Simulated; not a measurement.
# Geometry relaxation of MoTe2 (part 1 of 3)

The run: geometry relaxation of MoTe2 (P-6m2, 9 atoms in the cell). Method and program: DFT PBEsol+D3(BJ), scalar-relativistic, plane waves, PAW, PAW set soft_1, no spin polarisation.

The structure derives from a Materials Project entry. Figures and captions count atoms from 1; the log counts them from 0 in places.

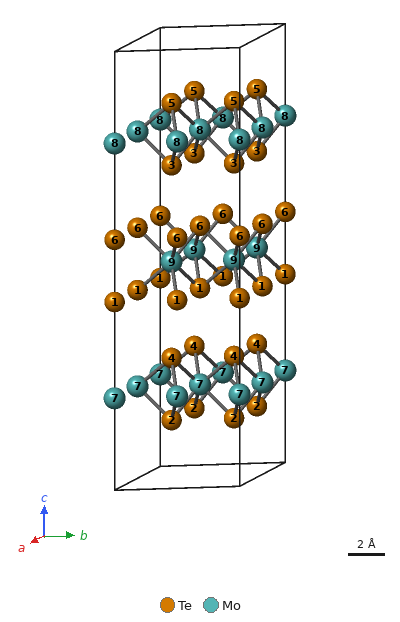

**Figure 1.** The structure as given in the input (ball-and-stick view of the 2 × 2 repeat of the cell, with the vacuum cut short, seen slightly off an axis; atoms are numbered from 1 in the order of the input). An atom can appear more than once, as a periodic image. Near neighbours in the periodic cell (some may lie outside the picture): Te has 3 Mo at 2.73 Å; Mo has 6 Te at 2.73 Å.

**Input**
```yaml
crystal:
  lattice:
    - [3.5624185427, 0.0, 0.0]
    - [-1.7812092714, 3.0851449569, 0.0]
    - [0.0, 0.0, 31.56326574]
  atoms:
    - { symbol: Te, position: [0.0, 0.0, 0.94323792] }
    - { symbol: Te, position: [0.33333333, 0.66666667, 0.71101378] }
    - { symbol: Te, position: [0.33333333, 0.66666667, 0.17559575] }
    - { symbol: Te, position: [0.33333333, 0.66666667, 0.82440425] }
    - { symbol: Te, position: [0.33333333, 0.66666667, 0.28898622] }
    - { symbol: Te, position: [0.0, 0.0, 0.05676208] }
    - { symbol: Mo, position: [0.0, 0.0, 0.76769399] }
    - { symbol: Mo, position: [0.0, 0.0, 0.23230601] }
    - { symbol: Mo, position: [0.33333333, 0.66666667, 0.0] }
basis:
  ecutwfc: 420
kpoints:
  mp_grid: { grid: [9, 9, 1] }
hamiltonian:
  xc: pbesol
  pseudopotentials: { kind: paw, paw: { folder: soft_1 } }
  dispersion: d3bj
scf:
  occupations: { method: gaussian, width: 0.02 }
output:
  forces: true
  stress: true
  eigenvalues: true
  write_density: true
  write_potential: true
  elf: true
  volumetric_format: npy
relax:
  adjacent_minimum: "off"
  f_tol: 0.005
  max_steps: 80
  cell: { stress_tol: 0.05 }
```

Machine: 4 threads of Arm Neoverse V2, 24 GiB of memory available, shared host.

Launched with:
```bash
dft run input.yaml --threads 4 --pin off --max-ram 8192MiB --backend cpu --events-out ev --progress --plain --runs-dir out
```

**What the program printed**
```
Warning: [file] the record states the generating functional pbe (its physics header spells it `PBE`), which answers neither for hamiltonian.xc's functional nor for the pbesol family's — results may be inconsistent (PPs are generated against a specific XC)
Warning: [file] the record states the generating functional pbe (its physics header spells it `PBE`), which answers neither for hamiltonian.xc's functional nor for the pbesol family's — results may be inconsistent (PPs are generated against a specific XC)
Engine: dft, aarch64-unknown-linux-gnu
Pseudopotentials: kind: paw
Pseudopotential: Te, paw, valence charge 16, recommended cutoff 420 eV (normal), [file]
Pseudopotential: Mo, paw, valence charge 14, recommended cutoff 420 eV (normal), [file]
Functional definition: PBEsol
  exchange = pbesol_x
  correlation = pbesol_c
Crystal: 9 atoms, lattice volume = 346.899 Å³
Basis set: ecut = 420 eV, 6699 PW (Γ), exchange–correlation on 48×48×432 points (8 copies of the dense FFT grid, shifted against one another)
Bands: 83, of which v1, the nominal top of the filled ones, is band 69 counted from 1 (68 counted from 0)
Symmetry: 12 space group operations
Space group: P-6m2 (ITA 187), of the structure as read, at distance tolerance 7.0e-5 Å
k-points: 12 of 81 (time reversal used)
Non-local potential: Te, projectors of the file, l = 0: 2, l = 1: 2, l = 2: 2, l = 3: 1
Non-local potential: Mo, projectors of the file, l = 0: 3, l = 1: 2, l = 2: 2, l = 3: 1
PAW form: soft (Blöchl's): semilocal exchange-correlation on the pseudo side does not see the compensation charge
PAW frozen core: Te, regenerated for the run's functional, and the local potential with it (the file was generated under x = pbe(κ = 0.804, μ = 0.2195149727645171), c = pbe(β = 0.06672455060314922))
PAW frozen core: Mo, regenerated for the run's functional, and the local potential with it (the file was generated under x = pbe(κ = 0.804, μ = 0.2195149727645171), c = pbe(β = 0.06672455060314922))
PAW one-centre angular grid: Te, 590 points (default); XC on 64 Gauss nodes
PAW one-centre angular grid: Mo, 590 points (default); XC on 64 Gauss nodes
Initial density: superposition of atomic densities (neutral atoms: chi_scale 0, normalization atom)
Initial wavefunctions: pseudopotential atomic-orbital guess
Functional: x = pbesol(κ = 0.804, μ = 0.12345679012345678), c = pbesol(β = 0.046)
SCF iter   1: F=—  HF=-56110.608786 eV  |F-HF|=—  |Δ(HF+E_count)|=         —  Δρ=4.24e-2  dr2=8.60e0  ethr=3.10e-3  ⟨swp⟩=8.6  Hψ=4189  notcnv=0  defer=2
preconditioner: auto → Resta (q_TF=auto, 2.340 Å⁻¹)  ε∞=4.8  [insulator: Δε(μ)=1.006 eV  Ē_g=7.483 eV  σ=0.020 eV  W_gap=1.00  n_scr=88 (ndim 8)  ℏωp=14.7 eV  f_vac=0.316  D(μ)=0.00/eV (n_scr^D=0)  ε∞_Penn≈4.8  vacuum switching on, ρ_ref=4.1e-3 e/Å³]
SCF iter   2: F=—  HF=-56109.042606 eV  |F-HF|=—  |Δ(HF+E_count)|=    1.57e0  Δρ=1.86e-2  dr2=4.84e0  ethr=3.10e-3  ⟨swp⟩=3.0  Hψ=1776  notcnv=0  defer=72
SCF iter   3: F=—  HF=-56108.528852 eV  |F-HF|=—  |Δ(HF+E_count)|=   5.14e-1  Δρ=1.22e-2  dr2=6.24e-1  ethr=3.10e-3  ⟨swp⟩=2.4  Hψ=1240  notcnv=0  defer=72
SCF iter   4: F=—  HF=-56108.364253 eV  |F-HF|=—  |Δ(HF+E_count)|=   1.65e-1  Δρ=2.98e-3  dr2=4.86e-2  ethr=4.52e-4  ⟨swp⟩=2.3  Hψ=1502  notcnv=0  defer=72
SCF iter   5: F=—  HF=-56108.354974 eV  |F-HF|=—  |Δ(HF+E_count)|=   9.28e-3  Δρ=8.07e-4  dr2=5.31e-3  ethr=3.52e-5  ⟨swp⟩=2.4  Hψ=1323  notcnv=0  defer=72
SCF iter   6: F=—  HF=-56108.355369 eV  |F-HF|=—  |Δ(HF+E_count)|=   3.95e-4  Δρ=5.26e-4  dr2=7.12e-3  ethr=3.85e-6  ⟨swp⟩=2.2  Hψ=1443  notcnv=0  defer=72
SCF iter   7: F=—  HF=-56108.355014 eV  |F-HF|=—  |Δ(HF+E_count)|=   3.54e-4  Δρ=2.30e-4  dr2=5.46e-4  ethr=3.85e-6  ⟨swp⟩=2.0  Hψ=1155  notcnv=0  defer=72
SCF iter   8: F=—  HF=-56108.355069 eV  |F-HF|=—  |Δ(HF+E_count)|=   5.46e-5  Δρ=1.63e-4  dr2=3.24e-4  ethr=3.96e-7  ⟨swp⟩=2.4  Hψ=1192  notcnv=0  defer=72
SCF iter   9: F=—  HF=-56108.355052 eV  |F-HF|=—  |Δ(HF+E_count)|=   1.65e-5  Δρ=5.88e-5  dr2=2.86e-5  ethr=2.35e-7  ⟨swp⟩=2.0  Hψ=1122  notcnv=0  defer=72
SCF iter  10: F=—  HF=-56108.355276 eV  |F-HF|=—  |Δ(HF+E_count)|=   2.23e-4  Δρ=1.40e-5  dr2=1.39e-6  ethr=2.07e-8  ⟨swp⟩=2.1  Hψ=1261  notcnv=0  defer=72
SCF iter  11: F=—  HF=-56108.355277 eV  |F-HF|=—  |Δ(HF+E_count)|=   9.24e-7  Δρ=4.53e-6  dr2=1.98e-7  ethr=1.01e-9  ⟨swp⟩=2.0  Hψ=1241  notcnv=0  defer=72
SCF iter  12: F=-56108.355277 eV  HF=-56108.355277 eV  |F-HF|=2.67e-9  |Δ(HF+E_count)|=   7.23e-8  Δρ=1.19e-6  dr2=1.01e-8  ethr=7.25e-11  ⟨swp⟩=19.4  Hψ=7913  notcnv=0
SCF 1 converged in 12 iterations: F = -56108.355277 eV  dr2 = 1.01e-8
  greatest PAW one-centre occupation: 0.998 electrons in one spin orbital (limit 2), on the Mo atom at site 7 (counted from 0), in its partial waves of l = 0
relax step   1: F+E_penalty+E_count = -56108.35527665 eV  Δ(F+E_penalty+E_count) = +0.000e0 eV  max|allowed force component| = 2.783e-1 eV/Å  Δτ_max = 0.0000 Å  P = -3.603 GPa  Ω = 346.899 Å³  (12 SCF iters, dr2 threshold 1.00e-7 eV, accepted)
Crystal: 9 atoms, lattice volume = 306.948 Å³
Basis set: ecut = 420 eV, 6019 PW (Γ), exchange–correlation on 48×48×432 points (8 copies of the dense FFT grid, shifted against one another)
Initial density: handed on by an earlier stage of this run
Initial wavefunctions: those handed on with the density
iter 1 solved again at ethr=2.82e-4 eV; its pass at ethr=3.10e-3 eV (dr2=3.90e-1 eV) is discarded
SCF iter   1: F=—  HF=-56108.777127 eV  |F-HF|=—  |Δ(HF+E_count)|=         —  Δρ=5.88e-3  dr2=3.87e-1  ethr=2.82e-4  ⟨swp⟩=2.7  Hψ=5212  notcnv=0
preconditioner: auto → Resta (q_TF=auto, 2.388 Å⁻¹)  ε∞=5.2  [insulator: Δε(μ)=0.929 eV  Ē_g=7.574 eV  σ=0.020 eV  W_gap=1.00  n_scr=88 (ndim 8)  ℏωp=15.6 eV  f_vac=0.313  D(μ)=0.00/eV (n_scr^D=0)  ε∞_Penn≈5.2  vacuum switching on, ρ_ref=4.2e-3 e/Å³]
SCF iter   2: F=—  HF=-56108.731107 eV  |F-HF|=—  |Δ(HF+E_count)|=   4.60e-2  Δρ=4.16e-3  dr2=7.18e-2  ethr=2.81e-4  ⟨swp⟩=3.0  Hψ=1455  notcnv=0
SCF iter   3: F=—  HF=-56108.721156 eV  |F-HF|=—  |Δ(HF+E_count)|=   9.95e-3  Δρ=1.89e-3  dr2=2.61e-2  ethr=5.20e-5  ⟨swp⟩=2.8  Hψ=1490  notcnv=0
SCF iter   4: F=—  HF=-56108.717994 eV  |F-HF|=—  |Δ(HF+E_count)|=   3.16e-3  Δρ=5.92e-4  dr2=1.01e-3  ethr=1.89e-5  ⟨swp⟩=2.3  Hψ=1404  notcnv=0  defer=11
SCF iter   5: F=—  HF=-56108.717998 eV  |F-HF|=—  |Δ(HF+E_count)|=   3.53e-6  Δρ=1.47e-4  dr2=4.49e-4  ethr=7.31e-7  ⟨swp⟩=2.0  Hψ=1356  notcnv=0  defer=11
SCF iter   6: F=—  HF=-56108.718191 eV  |F-HF|=—  |Δ(HF+E_count)|=   1.93e-4  Δρ=7.29e-5  dr2=7.10e-5  ethr=3.26e-7  ⟨swp⟩=2.0  Hψ=1097  notcnv=0  defer=11
SCF iter   7: F=—  HF=-56108.718202 eV  |F-HF|=—  |Δ(HF+E_count)|=   1.11e-5  Δρ=2.63e-5  dr2=5.82e-6  ethr=5.15e-8  ⟨swp⟩=2.0  Hψ=1261  notcnv=0  defer=11
SCF iter   8: F=—  HF=-56108.718205 eV  |F-HF|=—  |Δ(HF+E_count)|=   3.03e-6  Δρ=3.18e-5  dr2=1.22e-5  ethr=4.21e-9  ⟨swp⟩=2.4  Hψ=1399  notcnv=0  defer=11
iter 9 did not close the SCF: its close was put off until two iterations running show no level that it waits for move by more than its bar (scf_convergence_deferred on its scf_iter line)
SCF iter   9: F=-56108.718204 eV  HF=-56108.718204 eV  |F-HF|=2.47e-7  |Δ(HF+E_count)|=   8.61e-7  Δρ=6.25e-6  dr2=5.11e-7  ethr=6.52e-10  ⟨swp⟩=13.2  Hψ=8635  notcnv=0
iter 10 did not close the SCF: its close was put off until two iterations running show no level that it waits for move by more than its bar (scf_convergence_deferred on its scf_iter line)
SCF iter  10: F=-56108.718204 eV  HF=-56108.718204 eV  |F-HF|=1.35e-9  |Δ(HF+E_count)|=   5.63e-8  Δρ=1.83e-6  dr2=3.62e-8  ethr=3.71e-10  ⟨swp⟩=9.0  Hψ=6874  notcnv=0
SCF iter  11: F=-56108.718204 eV  HF=-56108.718204 eV  |F-HF|=3.35e-10  |Δ(HF+E_count)|=   1.37e-8  Δρ=6.44e-7  dr2=2.88e-9  ethr=2.63e-11  ⟨swp⟩=8.2  Hψ=6400  notcnv=0
SCF 2 converged in 11 iterations: F = -56108.718204 eV  dr2 = 2.88e-9
  greatest PAW one-centre occupation: 0.999 electrons in one spin orbital (limit 2), on the Mo atom at site 6 (counted from 0), in its partial waves of l = 0
relax step   2: F+E_penalty+E_count = -56108.71820406 eV  Δ(F+E_penalty+E_count) = -3.629e-1 eV  max|allowed force component| = 6.390e-1 eV/Å  Δτ_max = 0.1049 Å  P = +2.134 GPa  Ω = 306.948 Å³  energy of the carried Pulay correction = +6.275e-3 eV  (11 SCF iters, dr2 threshold 9.00e-7 eV, accepted)
[... from here on the SCF iterations and repeated set-up lines of each step are left out, up to the last step ...]
SCF 3 converged in 9 iterations: F = -56108.932358 eV  dr2 = 7.13e-8
relax step   3: F+E_penalty+E_count = -56108.93235824 eV  Δ(F+E_penalty+E_count) = -2.142e-1 eV  max|allowed force component| = 9.443e-2 eV/Å  Δτ_max = 0.1916 Å  P = -0.032 GPa  Ω = 305.362 Å³  energy of the carried Pulay correction = +6.552e-3 eV  (9 SCF iters, dr2 threshold 9.00e-7 eV, accepted)
SCF 4 converged in 8 iterations: F = -56108.951912 eV  dr2 = 1.75e-7
relax step   4: F+E_penalty+E_count = -56108.95191199 eV  Δ(F+E_penalty+E_count) = -1.955e-2 eV  max|allowed force component| = 5.875e-2 eV/Å  Δτ_max = 0.0433 Å  P = +0.155 GPa  Ω = 301.870 Å³  energy of the carried Pulay correction = +7.171e-3 eV  (8 SCF iters, dr2 threshold 9.00e-7 eV, accepted)
SCF 5 converged in 9 iterations: F = -56108.953152 eV  dr2 = 2.74e-8
relax step   5: F+E_penalty+E_count = -56108.95315151 eV  Δ(F+E_penalty+E_count) = -1.240e-3 eV  max|allowed force component| = 5.652e-3 eV/Å  Δτ_max = 0.0179 Å  P = -0.004 GPa  Ω = 301.094 Å³  energy of the carried Pulay correction = +7.310e-3 eV  (9 SCF iters, dr2 threshold 2.16e-7 eV, accepted)
SCF 6 converged in 10 iterations: F = -56108.953352 eV  dr2 = 4.25e-10
relax step   6: F+E_penalty+E_count = -56108.95335244 eV  Δ(F+E_penalty+E_count) = -2.009e-4 eV  max|allowed force component| = 2.938e-3 eV/Å  Δτ_max = 0.0153 Å  P = +0.001 GPa  Ω = 300.615 Å³  energy of the carried Pulay correction = +7.396e-3 eV  (10 SCF iters, dr2 threshold 2.00e-9 eV, accepted)
SCF 7 converged in 15 iterations: F = -56108.955634 eV  dr2 = 4.89e-12
relax step   7: F+E_penalty+E_count = -56108.95563358 eV  Δ(F+E_penalty+E_count) = -2.281e-3 eV  max|allowed force component| = 5.988e-2 eV/Å  Δτ_max = 0.1951 Å  P = +0.085 GPa  Ω = 294.159 Å³  energy of the carried Pulay correction = +8.580e-3 eV  (15 SCF iters, accepted)
SCF 8 converged in 10 iterations: F = -56108.958105 eV  dr2 = 8.54e-8
relax step   8: F+E_penalty+E_count = -56108.95810537 eV  Δ(F+E_penalty+E_count) = -2.472e-3 eV  max|allowed force component| = 9.332e-2 eV/Å  Δτ_max = 0.1941 Å  P = +0.160 GPa  Ω = 287.988 Å³  energy of the carried Pulay correction = +9.753e-3 eV  (10 SCF iters, dr2 threshold 2.24e-7 eV, accepted)
SCF 9 converged in 9 iterations: F = -56108.961903 eV  dr2 = 5.34e-7
relax step   9: F+E_penalty+E_count = -56108.96190312 eV  Δ(F+E_penalty+E_count) = -3.798e-3 eV  max|allowed force component| = 6.649e-2 eV/Å  Δτ_max = 0.1934 Å  P = +0.128 GPa  Ω = 282.382 Å³  energy of the carried Pulay correction = +1.086e-2 eV  (9 SCF iters, dr2 threshold 5.44e-7 eV, accepted)
SCF 10 converged in 10 iterations: F = -56108.966287 eV  dr2 = 2.87e-8
relax step  10: F+E_penalty+E_count = -56108.96628689 eV  Δ(F+E_penalty+E_count) = -4.384e-3 eV  max|allowed force component| = 2.574e-2 eV/Å  Δτ_max = 0.1953 Å  P = +0.046 GPa  Ω = 276.962 Å³  energy of the carried Pulay correction = +1.196e-2 eV  (10 SCF iters, dr2 threshold 2.76e-7 eV, accepted)
SCF 11 converged in 10 iterations: F = -56108.970826 eV  dr2 = 4.07e-8
relax step  11: F+E_penalty+E_count = -56108.97082576 eV  Δ(F+E_penalty+E_count) = -4.539e-3 eV  max|allowed force component| = 6.286e-2 eV/Å  Δτ_max = 0.1974 Å  P = +0.210 GPa  Ω = 270.924 Å³  energy of the carried Pulay correction = +1.323e-2 eV  (10 SCF iters, dr2 threshold 4.14e-8 eV, accepted)
SCF 12 converged in 10 iterations: F = -56108.973787 eV  dr2 = 2.27e-8
relax step  12: F+E_penalty+E_count = -56108.97378685 eV  Δ(F+E_penalty+E_count) = -2.961e-3 eV  max|allowed force component| = 9.070e-2 eV/Å  Δτ_max = 0.1977 Å  P = -0.499 GPa  Ω = 268.011 Å³  energy of the carried Pulay correction = +1.386e-2 eV  (10 SCF iters, dr2 threshold 3.07e-7 eV, accepted)
SCF 13 converged in 10 iterations: F = -56108.982344 eV  dr2 = 1.17e-7
relax step  13: F+E_penalty+E_count = -56108.98234414 eV  Δ(F+E_penalty+E_count) = -8.557e-3 eV  max|allowed force component| = 4.673e-2 eV/Å  Δτ_max = 0.1950 Å  P = +0.187 GPa  Ω = 259.471 Å³  energy of the carried Pulay correction = +1.577e-2 eV  (10 SCF iters, dr2 threshold 9.00e-7 eV, accepted)
SCF 14 converged in 12 iterations: F = -56108.978543 eV  dr2 = 3.49e-9
relax step  14: F+E_penalty+E_count = -56108.97854263 eV  Δ(F+E_penalty+E_count) = +3.802e-3 eV  max|allowed force component| = 2.847e-1 eV/Å  Δτ_max = 0.1943 Å  P = +0.490 GPa  Ω = 257.996 Å³  energy of the carried Pulay correction = +1.611e-2 eV  (12 SCF iters, dr2 threshold 1.61e-7 eV, rejected (line search))
SCF 15 converged in 14 iterations: F = -56108.988670 eV  dr2 = 1.03e-11
relax step  15: F+E_penalty+E_count = -56108.98866969 eV  Δ(F+E_penalty+E_count) = -6.326e-3 eV  max|allowed force component| = 1.170e-2 eV/Å  Δτ_max = 0.0951 Å  P = +0.026 GPa  Ω = 258.779 Å³  energy of the carried Pulay correction = +1.593e-2 eV  (14 SCF iters, accepted)
SCF 16 converged in 10 iterations: F = -56108.993245 eV  dr2 = 8.81e-9
relax step  16: F+E_penalty+E_count = -56108.99324533 eV  Δ(F+E_penalty+E_count) = -4.576e-3 eV  max|allowed force component| = 1.908e-2 eV/Å  Δτ_max = 0.0951 Å  P = -0.045 GPa  Ω = 256.534 Å³  energy of the carried Pulay correction = +1.645e-2 eV  (10 SCF iters, dr2 threshold 9.69e-9 eV, accepted)
SCF 17 converged in 10 iterations: F = -56109.001344 eV  dr2 = 1.54e-8
relax step  17: F+E_penalty+E_count = -56109.00134425 eV  Δ(F+E_penalty+E_count) = -8.099e-3 eV  max|allowed force component| = 2.969e-2 eV/Å  Δτ_max = 0.1463 Å  P = +0.163 GPa  Ω = 252.338 Å³  energy of the carried Pulay correction = +1.745e-2 eV  (10 SCF iters, dr2 threshold 2.28e-8 eV, accepted)
SCF 18 converged in 10 iterations: F = -56109.014887 eV  dr2 = 1.93e-8
relax step  18: F+E_penalty+E_count = -56109.01488744 eV  Δ(F+E_penalty+E_count) = -1.354e-2 eV  max|allowed force component| = 4.214e-2 eV/Å  Δτ_max = 0.1951 Å  P = -0.005 GPa  Ω = 248.438 Å³  energy of the carried Pulay correction = +1.840e-2 eV  (10 SCF iters, dr2 threshold 1.10e-7 eV, accepted)
SCF 19 converged in 10 iterations: F = -56109.031804 eV  dr2 = 1.85e-8
relax step  19: F+E_penalty+E_count = -56109.03180353 eV  Δ(F+E_penalty+E_count) = -1.692e-2 eV  max|allowed force component| = 6.200e-2 eV/Å  Δτ_max = 0.1950 Å  P = +0.077 GPa  Ω = 243.751 Å³  energy of the carried Pulay correction = +1.958e-2 eV  (10 SCF iters, dr2 threshold 1.11e-7 eV, accepted)
SCF 20 converged in 10 iterations: F = -56109.052969 eV  dr2 = 9.79e-8
relax step  20: F+E_penalty+E_count = -56109.05296922 eV  Δ(F+E_penalty+E_count) = -2.117e-2 eV  max|allowed force component| = 8.141e-2 eV/Å  Δτ_max = 0.1950 Å  P = +0.100 GPa  Ω = 239.381 Å³  energy of the carried Pulay correction = +2.072e-2 eV  (10 SCF iters, dr2 threshold 2.40e-7 eV, accepted)
SCF 21 converged in 10 iterations: F = -56109.079476 eV  dr2 = 7.01e-8
relax step  21: F+E_penalty+E_count = -56109.07947631 eV  Δ(F+E_penalty+E_count) = -2.651e-2 eV  max|allowed force component| = 9.733e-2 eV/Å  Δτ_max = 0.1950 Å  P = +0.113 GPa  Ω = 235.123 Å³  energy of the carried Pulay correction = +2.185e-2 eV  (10 SCF iters, dr2 threshold 4.14e-7 eV, accepted)
SCF 22 converged in 10 iterations: F = -56109.112175 eV  dr2 = 4.79e-8
relax step  22: F+E_penalty+E_count = -56109.11217513 eV  Δ(F+E_penalty+E_count) = -3.270e-2 eV  max|allowed force component| = 1.135e-1 eV/Å  Δτ_max = 0.1950 Å  P = +0.113 GPa  Ω = 231.002 Å³  energy of the carried Pulay correction = +2.299e-2 eV  (10 SCF iters, dr2 threshold 5.92e-7 eV, accepted)
SCF 23 converged in 9 iterations: F = -56109.151784 eV  dr2 = 5.02e-7
relax step  23: F+E_penalty+E_count = -56109.15178362 eV  Δ(F+E_penalty+E_count) = -3.961e-2 eV  max|allowed force component| = 1.293e-1 eV/Å  Δτ_max = 0.1950 Å  P = +0.108 GPa  Ω = 226.999 Å³  energy of the carried Pulay correction = +2.412e-2 eV  (9 SCF iters, dr2 threshold 8.05e-7 eV, accepted)
SCF 24 converged in 9 iterations: F = -56109.199725 eV  dr2 = 4.47e-7
relax step  24: F+E_penalty+E_count = -56109.19972455 eV  Δ(F+E_penalty+E_count) = -4.794e-2 eV  max|allowed force component| = 1.488e-1 eV/Å  Δτ_max = 0.1996 Å  P = +0.116 GPa  Ω = 223.010 Å³  energy of the carried Pulay correction = +2.529e-2 eV  (9 SCF iters, dr2 threshold 9.00e-7 eV, accepted)
SCF 25 converged in 9 iterations: F = -56109.253621 eV  dr2 = 4.49e-7
relax step  25: F+E_penalty+E_count = -56109.25362103 eV  Δ(F+E_penalty+E_count) = -5.390e-2 eV  max|allowed force component| = 1.543e-1 eV/Å  Δτ_max = 0.1982 Å  P = +0.104 GPa  Ω = 219.238 Å³  energy of the carried Pulay correction = +2.642e-2 eV  (9 SCF iters, dr2 threshold 9.00e-7 eV, accepted)
SCF 26 converged in 9 iterations: F = -56109.308092 eV  dr2 = 1.78e-7
relax step  26: F+E_penalty+E_count = -56109.30809181 eV  Δ(F+E_penalty+E_count) = -5.447e-2 eV  max|allowed force component| = 1.479e-1 eV/Å  Δτ_max = 0.1982 Å  P = +0.162 GPa  Ω = 215.604 Å³  energy of the carried Pulay correction = +2.754e-2 eV  (9 SCF iters, dr2 threshold 9.00e-7 eV, accepted)
SCF 27 converged in 9 iterations: F = -56109.350033 eV  dr2 = 2.41e-7
relax step  27: F+E_penalty+E_count = -56109.35003349 eV  Δ(F+E_penalty+E_count) = -4.194e-2 eV  max|allowed force component| = 1.094e-1 eV/Å  Δτ_max = 0.1969 Å  P = -0.393 GPa  Ω = 213.640 Å³  energy of the carried Pulay correction = +2.817e-2 eV  (9 SCF iters, dr2 threshold 9.00e-7 eV, accepted)
SCF 28 converged in 9 iterations: F = -56109.304090 eV  dr2 = 5.15e-7
relax step  28: F+E_penalty+E_count = -56109.30408996 eV  Δ(F+E_penalty+E_count) = +4.594e-2 eV  max|allowed force component| = 4.678e-1 eV/Å  Δτ_max = 0.1913 Å  P = +2.186 GPa  Ω = 209.229 Å³  energy of the carried Pulay correction = +2.959e-2 eV  (9 SCF iters, dr2 threshold 9.00e-7 eV, rejected (line search))
SCF 29 converged in 13 iterations: F = -56109.360179 eV  dr2 = 1.83e-11
relax step  29: F+E_penalty+E_count = -56109.36017899 eV  Δ(F+E_penalty+E_count) = -1.015e-2 eV  max|allowed force component| = 1.249e-2 eV/Å  Δτ_max = 0.0937 Å  P = +0.035 GPa  Ω = 212.023 Å³  energy of the carried Pulay correction = +2.868e-2 eV  (13 SCF iters, accepted)
SCF 30 converged in 8 iterations: F = -56109.360271 eV  dr2 = 8.35e-10
```
